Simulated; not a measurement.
# Neighbours in KCl, shell by shell

KCl in the cubic space group Pm3̄m, with a = 3.637 Å. The picture shows the structure after relaxing cell and atoms with LDA.

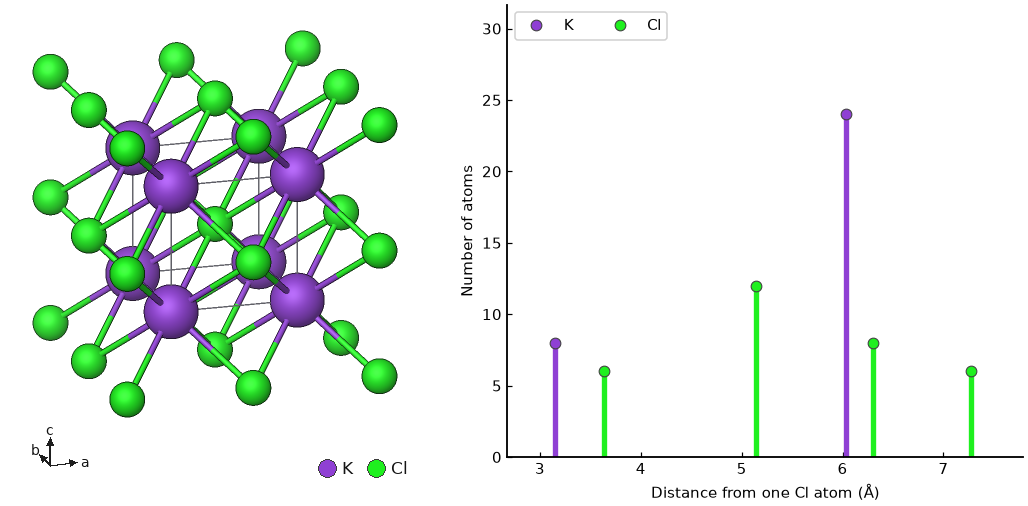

Counting outward from one Cl, the atoms come in shells: 8 K at 3.15 Å, 6 Cl at 3.64 Å, 12 Cl at 5.14 Å and 24 K at 6.03 Å. These are the distances at which a pair distribution function of the crystal peaks. The nearest other Cl atoms lie 3.64 Å away, 1.15 times as far as the first shell.

```
distance (Å)  element  atoms
       3.149        K      8
       3.637       Cl      6
       5.143       Cl     12
       6.031        K     24
       6.299       Cl      8
       7.273       Cl      6
```

KCl normally takes another structure (Fm3̄m).

Measured cost: 1.1 s on 2 threads of Arm Neoverse V1, shared host (cell relaxation, LDA, KCl, 2 atoms, k-mesh 6×6×6, cutoff 420 eV).
